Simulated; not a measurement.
# AlP: ε₂ with and without spin–orbit coupling

AlP, cubic, space group F4̄3m (No. 216), a = 5.451 Å. Both runs use PBE on 10 × 10 × 10 k-points, for independent particles; one adds spin–orbit coupling. The plot shows ε₂.

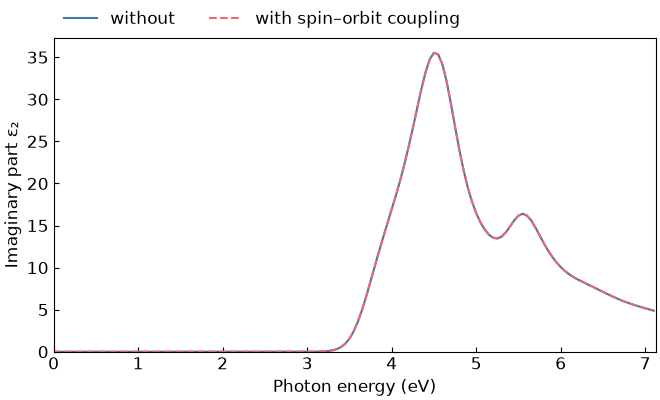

| run | smallest vertical gap (eV) | ε∞ | one peak of ε₂ (eV) |
| --- | --- | --- | --- |
| without | 3.35 | 8.71 | 4.5 |
| with spin–orbit coupling | 3.33 | 8.71 | 4.5 |

The coupling changes the smallest vertical gap by −0.02 eV. In the range drawn the two curves lie at most 0 % of the tallest peak apart. Small bumps can be left over from the k-mesh. The attraction between electron and hole is left out; it would move strength to lower energies. Local fields are left out. The smallest gap of all, 1.70 eV on the mesh, is indirect; the weak absorption that sets in there needs phonons and is missing here. PBE as a rule gives too small a gap.

Unless a measurement is named, the values are calculated.

Wall times of the underlying runs (SCF and optical response, AlP, 2 atoms, k-mesh 7×7×7, cutoff 420 eV, dense mesh 10×10×10), all on 2 threads of Arm Neoverse V1, shared host:

| level | wall time |
| --- | --- |
| PBE | 10 s |
| PBE, spin-orbit | 47 s |
